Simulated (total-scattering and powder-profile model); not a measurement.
# What X-rays and neutrons weigh differently in MgCo₂

MgCo₂, hexagonal, space group P6₃/mmc (No. 194); a = 4.807 Å and c = 7.860 Å (computed by DFT). Both functions were computed from this structure, cut at Q = 18 Å⁻¹.

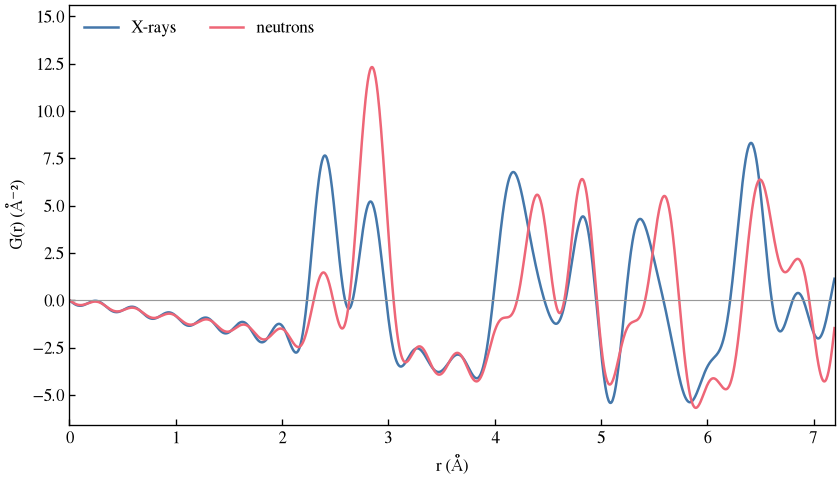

Every pair of atoms contributes at the same distance to both curves, but not with the same weight, since it counts by the product of what both atoms scatter. Mg–Mg pairs, nearest at 2.94 Å, have a weight of 0.30 with X-rays and 2.42 with neutrons (1 would be a pair of average scatterers). X-rays weigh atoms by their electrons (Co 27 and Mg 12), neutrons by nuclear scattering lengths (Co 2.5 fm and Mg 5.4 fm). Whether MgCo₂ takes this structure at room conditions isn't tested here.
